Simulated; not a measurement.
# Si₂ (triplet): wave-function methods side by side at distance Si1–Si2 = 5.074 Å, cc-pVDZ

Aim: climb from Hartree-Fock through coupled cluster and multireference methods for Si₂ (triplet) at one geometry and basis, and see what each rung misses.

Computed with an electronic-structure code, Gaussian basis. Level: cc-pVDZ, core rule «outside noble gas», up to 10 orbitals frozen.

To be run: UHF; CCSD(T) on ROHF; CCSD(T) on UHF; BCCD(T) on ROHF; CISD; CCSDT(Q) on ROHF; CCSDT(Q) on UHF; CASSCF and MRCISD+Q, 4 electrons in 4 orbitals; CASSCF and NEVPT2, 4 electrons in 4 orbitals; CASSCF and MRCISD+Q, 8 electrons in 8 orbitals; CASSCF and NEVPT2, 8 electrons in 8 orbitals.

24 further runs of the same task are left out: 1 for a mislabelled method, 20 that didn't finish, 3 set aside as unsound or not needed.

## (1) What is computed

The geometry derives from a PBE0/def2-TZVP stationary point (not a proven minimum). One bond is set to the value named and the two fragments are kept rigid.

2 atoms, charge 0, spin multiplicity 3.

Atoms are counted from 1 here; the program's logs count them from 0.

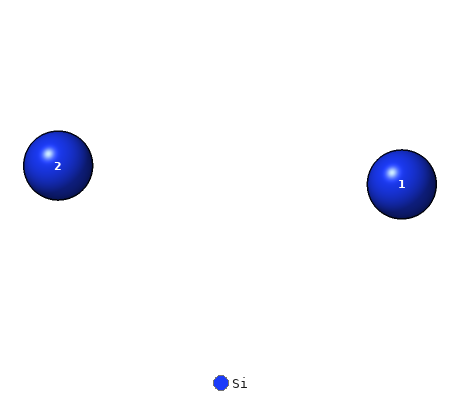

The geometry (silicon blue); atoms are numbered from 1 in the order of the file.

Coordinates:

```xyz
2
Si2
Si    0.0000    0.0000    0.0000
Si    0.0000    0.0000    5.0740
```

In the tables R marks a restricted open-shell determinant and U an unrestricted one; 'pair' is the active space of 4 electrons in 4 orbitals; 'valence' is the active space of 8 electrons in 8 orbitals; energies count from the table's Hartree-Fock row.

## (2) UHF

Input file in.yaml:

```yaml
crystal:
  periodic: [false, false, false]
  atoms:
    - {symbol: Si, position_ang: [0.000000, 0.000000, 0.000000]}
    - {symbol: Si, position_ang: [0.000000, 0.000000, 5.074000]}
basis:
  gaussian: {orbitals: cc-pVDZ}
magnetization: {spin_polarized: true, initial_magnetization: 2}
hamiltonian: {xc: hf}
output: {orbitals: {seedname: orbitals}}
```

Launch:

```bash
$ dft run in.yaml --threads 1 --pin off --events-out ev --progress --plain --max-ram 2393MiB
```

The program printed, shortened:

```text
Functional definition: HF
  name "HF"
  cite "Fock, Z. Phys. 61, 126 (1930) doi:10.1007/BF01340294"
  parent pbe
[...]
373 factors; integrals over basis functions are off by at most 9.5e-5 eV
[...]
mean field -15719.69373526 eV, -577.6880895797 hartree, gradient 1.5e-6 eV, S^2 3.042091; 9 other end points of the search recorded, 0 dependent functions left out
reference -15719.69373526 eV, -577.6880895797 hartree; 15, 13 occupied and 21, 23 virtual orbitals, 373 factors
Total energy: -15719.69373526 eV, -577.6880895797 hartree
```

Wall time 2.6 s (1 thread of Arm Neoverse V1, shared host).

From the report: ⟨S²⟩ of the determinant 3.042 (pure triplet: 2.00). The determinant is far from a pure spin state, so its energy mixes those of several spin states (harmless only where they are near-degenerate, as at dissociation).

## (3) CCSD(T) on ROHF

Input file in.yaml:

```yaml
crystal:
  periodic: [false, false, false]
  atoms:
    - {symbol: Si, position_ang: [0.000000, 0.000000, 0.000000]}
    - {symbol: Si, position_ang: [0.000000, 0.000000, 5.074000]}
basis:
  gaussian: {orbitals: cc-pVDZ}
magnetization: {spin_polarized: false, initial_magnetization: 2}
correlation: {method: ccsd_t, electrons: outside_noble_gas}
output: {forces: true}
```

The command is unchanged.

The program printed, shortened:

```text
Functional definition: HF
  name "HF"
  cite "Fock, Z. Phys. 61, 126 (1930) doi:10.1007/BF01340294"
  parent pbe
[...]
373 factors; integrals over basis functions are off by at most 9.5e-5 eV
[...]
mean field -15718.28159548 eV, -577.6361944001 hartree, gradient 3.9e-6 eV, S^2 2.000000; 37 other end points of the search recorded, 0 dependent functions left out
[...]
determinant -15718.28159548 eV, -577.6361944001 hartree, with singles and doubles -15722.42498592 eV, -577.7884611902 hartree
determinant -15718.23142030 eV, -577.6343504961 hartree, with singles and doubles -15722.39111263 eV, -577.7872163698 hartree
determinant -15718.21705644 eV, -577.6338226341 hartree, with singles and doubles -15722.37914861 eV, -577.7867767002 hartree
determinant -15718.17971642 eV, -577.6324504136 hartree, with singles and doubles -15722.35284081 eV, -577.7858099062 hartree
[...]
unrestricted determinant -15719.69373526 eV, -577.6880895797 hartree, S^2 3.0421
10 core orbitals not correlated: weight in the atoms' cores, before any rotation towards them, 1.000 or more for the frozen orbitals, at most 0.000 for the correlated occupied ones
reference -15716.08801712 eV, -577.5555818821 hartree; 5, 3 occupied and 21, 23 virtual orbitals, 373 factors
second order -4.87029154 eV of doubles, -0.12111222 eV of singles
cycle   1  -7.13479299 eV  change   -1.9e-7 eV  update   1.5e-6
[...]
cycle  11  -7.13479138 eV  change   -6.9e-7 eV  update   2.1e-7
perturbative correction -0.88583793 eV, -0.0325539436 hartree
WARN: the results are in doubt because among natural orbitals the method converges to other amplitudes
[...]
Total energy: -15724.10864644 eV, -577.8503345729 hartree
Atom 0 at     0.000000     0.000000     0.000000 Å, force    -0.000000    -0.000000    -0.059581 eV/Å
Atom 1 at     0.000000     0.000000     5.074000 Å, force     0.000000    -0.000000     0.059581 eV/Å
Dipole moment:    -0.000000     0.000000    -0.013627 e Å
In doubt: among natural orbitals the method converges to other amplitudes
```

Wall time 14 s (1 thread of Arm Neoverse V1, shared host).

From the report: correlation -8.0206 eV; T1 0.352; largest double amplitude 0.84. The program marks this result as in doubt; its last lines say why.

## (4) CCSD(T) on UHF

Edit in.yaml of step 3 so:

```diff
@@ -7,3 +7,3 @@
   gaussian: {orbitals: cc-pVDZ}
-magnetization: {spin_polarized: false, initial_magnetization: 2}
+magnetization: {spin_polarized: true, initial_magnetization: 2}
 correlation: {method: ccsd_t, electrons: outside_noble_gas}
```

Launched as before.

The program printed, shortened:

```text
Functional definition: HF
  name "HF"
  cite "Fock, Z. Phys. 61, 126 (1930) doi:10.1007/BF01340294"
  parent pbe
[...]
373 factors; integrals over basis functions are off by at most 9.5e-5 eV
[...]
mean field -15719.69373526 eV, -577.6880895797 hartree, gradient 1.5e-6 eV, S^2 3.042091; 50 other end points of the search recorded, 0 dependent functions left out
determinant -15719.69373526 eV, -577.6880895797 hartree, with singles and doubles -15723.15970647 eV, -577.8154616723 hartree
determinant -15719.68896399 eV, -577.6879142388 hartree, with singles and doubles -15723.15454655 eV, -577.8152720487 hartree
determinant -15719.68884286 eV, -577.6879097874 hartree, with singles and doubles -15723.15297563 eV, -577.8152143184 hartree
determinant -15719.68823210 eV, -577.6878873423 hartree, with singles and doubles -15723.15356499 eV, -577.8152359773 hartree
[...]
10 core orbitals not correlated: weight in the atoms' cores, before any rotation towards them, 1.000 or more for the frozen orbitals, at most 0.000 for the correlated occupied ones
reference -15719.69373526 eV, -577.6880895797 hartree; 5, 3 occupied and 21, 23 virtual orbitals, 373 factors
second order -2.30173309 eV of doubles, -0.00000000 eV of singles
cycle   1  -3.48407836 eV  change    1.1e-6 eV  update   4.1e-6
[...]
cycle   8  -3.48407978 eV  change    1.2e-9 eV  update   1.1e-9
perturbative correction -0.13651530 eV, -0.0050168446 hartree
WARN: the results are in doubt because among natural orbitals full CI differs from the method by -0.224 eV
[...]
Total energy: -15723.31433033 eV, -577.8211439946 hartree
Atom 0 at     0.000000     0.000000     0.000000 Å, force    -0.000000    -0.000000     0.035133 eV/Å
Atom 1 at     0.000000     0.000000     5.074000 Å, force     0.000000     0.000000    -0.035133 eV/Å
Dipole moment:    -0.000000    -0.000000     0.040984 e Å
In doubt: among natural orbitals full CI differs from the method by -0.224 eV
```

Run time: 19 s. Hardware: 1 thread of Arm Neoverse V1, shared host.

From the report: ⟨S²⟩ of the determinant 3.042 (pure triplet: 2.00); correlation -3.6206 eV; T1 0.013; largest double amplitude 0.26. The determinant is far from a pure spin state, so its energy mixes those of several spin states (harmless only where they are near-degenerate, as at dissociation). Mind the lines of doubt at the end of the log.

## (5) BCCD(T) on ROHF

Input file in.yaml:

```yaml
crystal:
  periodic: [false, false, false]
  atoms:
    - {symbol: Si, position_ang: [0.000000, 0.000000, 0.000000]}
    - {symbol: Si, position_ang: [0.000000, 0.000000, 5.074000]}
basis:
  gaussian: {orbitals: cc-pVDZ}
magnetization: {spin_polarized: false, initial_magnetization: 2}
correlation: {method: bccd_t, electrons: outside_noble_gas}
```

The command is unchanged.

The program printed, shortened:

```text
Functional definition: HF
  name "HF"
  cite "Fock, Z. Phys. 61, 126 (1930) doi:10.1007/BF01340294"
  parent pbe
[...]
373 factors; integrals over basis functions are off by at most 9.5e-5 eV
[...]
mean field -15718.28159548 eV, -577.6361944001 hartree, gradient 3.9e-6 eV, S^2 2.000000; 37 other end points of the search recorded, 0 dependent functions left out
[...]
determinant -15718.28159548 eV, -577.6361944001 hartree, with singles and doubles -15722.42498592 eV, -577.7884611902 hartree
determinant -15718.23142030 eV, -577.6343504961 hartree, with singles and doubles -15722.39111263 eV, -577.7872163698 hartree
determinant -15718.21705644 eV, -577.6338226341 hartree, with singles and doubles -15722.37914861 eV, -577.7867767002 hartree
determinant -15718.17971642 eV, -577.6324504136 hartree, with singles and doubles -15722.35284081 eV, -577.7858099062 hartree
[...]
determinant -15716.81626557 eV, -577.5823445189 hartree, with singles and doubles -15722.66624510 eV, -577.7973273014 hartree
determinant -15716.08801712 eV, -577.5555818822 hartree, with singles and doubles -15723.22280992 eV, -577.8177806815 hartree
unrestricted determinant -15719.69373526 eV, -577.6880895797 hartree, S^2 3.0421
10 core orbitals not correlated: weight in the atoms' cores, before any rotation towards them, 1.000 or more for the frozen orbitals, at most 0.000 for the correlated occupied ones
reference -15716.08801712 eV, -577.5555818821 hartree; 5, 3 occupied and 21, 23 virtual orbitals, 373 factors
second order -4.87029154 eV of doubles, -0.12111222 eV of singles
cycle   1  -8.37173893 eV  change    -1.2e0 eV  update   1.7e-1
[...]
cycle  21  -7.09392188 eV  change    1.8e-6 eV  update   1.2e-6
perturbative correction -0.14821772 eV, -0.0054469007 hartree
WARN: the results are in doubt because among natural orbitals full CI differs from the method by -0.178 eV
Total energy: -15723.33015672 eV, -577.8217256034 hartree
In doubt: among natural orbitals full CI differs from the method by -0.178 eV
```

It took 14 s on 1 thread of Arm Neoverse V1, shared host.

From the report: correlation -7.2421 eV; largest double amplitude 0.33. The program marks this result as in doubt; its last lines say why.

## (6) CISD

Edit in.yaml of step 5 so:

```diff
@@ -8,2 +8,2 @@
 magnetization: {spin_polarized: false, initial_magnetization: 2}
-correlation: {method: bccd_t, electrons: outside_noble_gas}
+correlation: {active_space: {ras: {orbitals: [3, 2, 21], electrons: 8, max_holes: 2, max_particles: 2}, fixed_orbitals: true}}
```

Launched as before.

The program printed, shortened:

```text
Functional definition: HF
  name "HF"
  cite "Fock, Z. Phys. 61, 126 (1930) doi:10.1007/BF01340294"
  parent pbe
[...]
373 factors; integrals over basis functions are off by at most 9.5e-5 eV
[...]
mean field -15718.28159548 eV, -577.6361944001 hartree, gradient 1.4e-6 eV, S^2 2.000000; 25 other end points of the search recorded, 0 dependent functions left out
reference -15718.28159548 eV, -577.6361944001 hartree; 15, 13 occupied and 21, 23 virtual orbitals, 373 factors
state -15721.97496149 eV, -577.7719230975 hartree
Total energy: -15721.97496149 eV, -577.7719230975 hartree
```

Run time: 3.1 s. Hardware: 1 thread of Arm Neoverse V1, shared host.

From the report: 9,528 determinants.

## (7) CCSDT(Q) on ROHF

Edit in.yaml of step 6 so:

```diff
@@ -8,2 +8,2 @@
 magnetization: {spin_polarized: false, initial_magnetization: 2}
-correlation: {active_space: {ras: {orbitals: [3, 2, 21], electrons: 8, max_holes: 2, max_particles: 2}, fixed_orbitals: true}}
+correlation: {method: ccsdt_q, electrons: outside_noble_gas}
```

The command is unchanged.

The program printed:

```text
Functional definition: HF
  name "HF"
  cite "Fock, Z. Phys. 61, 126 (1930) doi:10.1007/BF01340294"
  parent pbe
  exchange = exact_x
  correlation = 0
630 factors; integrals over basis functions are off by at most 1.0e-7 eV
mean field evaluation 1: about -15714.2355 eV, gradient 2.4e0 eV
mean field evaluation 2: about -15714.2430 eV, gradient 2.4e0 eV
mean field evaluation 4: about -15714.3182 eV, gradient 2.6e-1 eV
mean field evaluation 8: about -15714.3196 eV, gradient 3.2e-2 eV
mean field evaluation 16: about -15714.3196 eV, gradient 2.1e-4 eV
mean field evaluation 32: about -15714.3195 eV, gradient 4.1e-2 eV
mean field evaluation 64: about -15717.4000 eV, gradient 4.3e0 eV
mean field evaluation 96: about -15716.8163 eV, gradient 3.9e-5 eV
mean field evaluation 128: about -15715.6002 eV, gradient 5.5e0 eV
mean field evaluation 160: about -15716.0382 eV, gradient 4.7e-3 eV
mean field evaluation 192: about -15716.8113 eV, gradient 4.2e-1 eV
mean field evaluation 224: about -15717.4443 eV, gradient 8.5e0 eV
mean field evaluation 256: about -15718.2795 eV, gradient 2.1e-1 eV
mean field evaluation 288: about -15718.2314 eV, gradient 1.4e-4 eV
mean field evaluation 320: about -15718.2314 eV, gradient 5.2e-4 eV
mean field evaluation 352: about -15715.3000 eV, gradient 3.5e0 eV
mean field evaluation 384: about -15715.7791 eV, gradient 1.0e-1 eV
mean field evaluation 416: about -15718.1713 eV, gradient 2.2e0 eV
mean field evaluation 448: about -15718.1725 eV, gradient 2.7e-1 eV
mean field evaluation 480: about -15718.2090 eV, gradient 1.2e0 eV
mean field evaluation 512: about -15718.1742 eV, gradient 3.6e-2 eV
mean field evaluation 544: about -15715.1727 eV, gradient 3.6e0 eV
mean field evaluation 576: about -15716.0177 eV, gradient 1.1e0 eV
mean field evaluation 608: about -15715.8470 eV, gradient 4.3e-2 eV
mean field evaluation 640: about -15715.7780 eV, gradient 1.1e-2 eV
mean field evaluation 672: about -15715.7880 eV, gradient 9.3e-4 eV
mean field evaluation 704: about -15715.6718 eV, gradient 2.3e-1 eV
mean field evaluation 736: about -15715.4436 eV, gradient 3.0e-2 eV
mean field evaluation 768: about -15715.3792 eV, gradient 1.9e-3 eV
mean field evaluation 800: about -15715.2345 eV, gradient 3.2e0 eV
mean field evaluation 832: about -15715.7880 eV, gradient 1.2e-2 eV
mean field evaluation 864: about -15715.8471 eV, gradient 5.0e-3 eV
mean field evaluation 896: about -15715.7268 eV, gradient 4.1e-4 eV
mean field evaluation 928: about -15715.3792 eV, gradient 4.2e-2 eV
mean field evaluation 960: about -15715.7780 eV, gradient 4.3e-4 eV
mean field evaluation 992: about -15715.6725 eV, gradient 1.2e-2 eV
mean field evaluation 1024: about -15715.1996 eV, gradient 1.4e-4 eV
mean field evaluation 1056: about -15715.0795 eV, gradient 4.8e0 eV
mean field evaluation 1088: about -15715.7879 eV, gradient 1.2e0 eV
mean field evaluation 1120: about -15715.7780 eV, gradient 4.4e-2 eV
mean field evaluation 1152: about -15715.6725 eV, gradient 4.2e-2 eV
mean field evaluation 1184: about -15715.7268 eV, gradient 2.9e-3 eV
mean field evaluation 1216: about -15715.4436 eV, gradient 2.3e-4 eV
mean field evaluation 1248: about -15715.3517 eV, gradient 1.4e0 eV
mean field evaluation 1280: about -15715.1996 eV, gradient 3.6e-2 eV
mean field evaluation 1312: about -15715.4105 eV, gradient 5.0e0 eV
mean field evaluation 1344: about -15716.0366 eV, gradient 8.9e-1 eV
mean field evaluation 1376: about -15716.0382 eV, gradient 2.3e-2 eV
mean field evaluation 1408: about -15716.0414 eV, gradient 6.8e-3 eV
mean field evaluation 1440: about -15715.7992 eV, gradient 6.0e-3 eV
mean field evaluation 1472: about -15715.8471 eV, gradient 3.6e-3 eV
mean field evaluation 1504: about -15715.7268 eV, gradient 3.1e-4 eV
mean field evaluation 1536: about -15715.1323 eV, gradient 4.9e-1 eV
mean field evaluation 1568: about -15717.5491 eV, gradient 8.6e0 eV
mean field evaluation 1600: about -15718.2170 eV, gradient 5.3e-2 eV
mean field evaluation 1632: about -15718.1744 eV, gradient 6.1e-1 eV
mean field evaluation 1664: about -15718.2171 eV, gradient 2.2e-3 eV
mean field evaluation 1696: about -15718.1595 eV, gradient 9.0e-1 eV
mean field evaluation 1728: about -15718.1742 eV, gradient 1.0e-2 eV
mean field evaluation 1760: about -15718.1728 eV, gradient 3.1e-1 eV
mean field evaluation 1792: about -15718.2171 eV, gradient 6.3e-4 eV
mean field evaluation 1824: about -15715.3297 eV, gradient 1.5e-4 eV
mean field -15718.28159861 eV, -577.6361945149 hartree, gradient 3.0e-6 eV, S^2 2.000000; 37 other end points of the search recorded, 0 dependent functions left out
[... 21 lines left out ...]
determinant -15718.28159861 eV, -577.6361945149 hartree, with singles and doubles -15722.42501454 eV, -577.7884622418 hartree
determinant -15718.23142918 eV, -577.6343508225 hartree, with singles and doubles -15722.39115080 eV, -577.7872177726 hartree
determinant -15718.21706825 eV, -577.6338230682 hartree, with singles and doubles -15722.37918341 eV, -577.7867779791 hartree
determinant -15718.17973402 eV, -577.6324510603 hartree, with singles and doubles -15722.35287722 eV, -577.7858112444 hartree
determinant -15718.17425363 eV, -577.6322496597 hartree, with singles and doubles -15722.35453335 eV, -577.7858721060 hartree
determinant -15716.82318800 eV, -577.5825989134 hartree, with singles and doubles -15722.62637488 eV, -577.7958620979 hartree
determinant -15716.81627524 eV, -577.5823448745 hartree, with singles and doubles -15722.62053445 eV, -577.7956474661 hartree
determinant -15716.04139547 eV, -577.5538685679 hartree, with singles and doubles -15721.89756891 eV, -577.7690789724 hartree
determinant -15716.03820896 eV, -577.5537514661 hartree, with singles and doubles -15721.89611697 eV, -577.7690256147 hartree
determinant -15716.03580987 eV, -577.5536633009 hartree, with singles and doubles -15721.34984279 eV, -577.7489504087 hartree
determinant -15715.84705186 eV, -577.5467265720 hartree, with singles and doubles -15721.08229454 eV, -577.7391181920 hartree
determinant -15715.79918564 eV, -577.5449675211 hartree, with singles and doubles -15721.78739145 eV, -577.7650300255 hartree
determinant -15715.78795699 eV, -577.5445548758 hartree, with singles and doubles -15721.78325633 eV, -577.7648780627 hartree
determinant -15715.77802692 eV, -577.5441899525 hartree, with singles and doubles -15721.53380938 eV, -577.7557110562 hartree
determinant -15715.72683190 eV, -577.5423085701 hartree, with singles and doubles -15720.99468701 eV, -577.7358986749 hartree
determinant -15715.67253824 eV, -577.5403133150 hartree, with singles and doubles -15720.97875520 eV, -577.7353131914 hartree
determinant -15715.44359346 eV, -577.5318997494 hartree, with singles and doubles -15720.92248300 eV, -577.7332452262 hartree
determinant -15715.37921243 eV, -577.5295337901 hartree, with singles and doubles -15721.56247923 eV, -577.7567646540 hartree
determinant -15715.32974669 eV, -577.5277159579 hartree, with singles and doubles -15720.84656980 eV, -577.7304554677 hartree
determinant -15715.31418572 eV, -577.5271441028 hartree, with singles and doubles -15720.83308005 eV, -577.7299597285 hartree
determinant -15715.19964357 eV, -577.5229347565 hartree, with singles and doubles -15720.77925761 eV, -577.7279817903 hartree
determinant -15715.14057723 eV, -577.5207641085 hartree, with singles and doubles -15720.72336356 eV, -577.7259277219 hartree
determinant -15715.09686992 eV, -577.5191578941 hartree, with singles and doubles -15720.69625208 eV, -577.7249313932 hartree
determinant -15714.31961847 eV, -577.4905944303 hartree, with singles and doubles -15721.23951096 eV, -577.7448957889 hartree
determinant -15718.28159861 eV, -577.6361945149 hartree, with singles and doubles -15722.43227551 eV, -577.7887290775 hartree
determinant -15718.23142918 eV, -577.6343508225 hartree, with singles and doubles -15722.40018979 eV, -577.7875499493 hartree
determinant -15718.21706825 eV, -577.6338230682 hartree, with singles and doubles -15722.39121721 eV, -577.7872202130 hartree
determinant -15718.17973402 eV, -577.6324510603 hartree, with singles and doubles -15722.36901402 eV, -577.7864042608 hartree
determinant -15718.17425363 eV, -577.6322496597 hartree, with singles and doubles -15722.36462644 eV, -577.7862430203 hartree
determinant -15716.82318800 eV, -577.5825989134 hartree, with singles and doubles -15723.17766059 eV, -577.8161214741 hartree
determinant -15716.81627524 eV, -577.5823448745 hartree, with singles and doubles -15722.66627191 eV, -577.7973282866 hartree
unrestricted determinant -15719.69374194 eV, -577.6880898253 hartree, S^2 3.0421
10 core orbitals not correlated: weight in the atoms' cores, before any rotation towards them, 1.000 or more for the frozen orbitals, at most 0.000 for the correlated occupied ones
[... 1 line left out ...]
second order -4.03838473 eV of doubles, -0.12313593 eV of singles
[... 299 lines left out ...]
the amplitudes didn't converge, or were refused; trying again from first-order amplitudes
[... 112 lines left out ...]
perturbative correction 0.14128831 eV, 0.0051922497 hartree
WARN: the amplitudes ended 0.505 eV above the screening CCSD of this reference; a lower solution may exist
WARN: the results are in doubt because among natural orbitals full CI differs from the method by -0.956 eV
Total energy: -15722.53183830 eV, -577.7923879426 hartree
In doubt: among natural orbitals full CI differs from the method by -0.956 eV
```

Wall time 77 s (1 thread of Arm Neoverse V1, shared host); peak memory 0.28 GiB.

From the report: correlation -5.7087 eV; T1 0.040; largest double amplitude 0.85. The program marks this result as in doubt; its last lines say why.

[end of part 1 of 2]
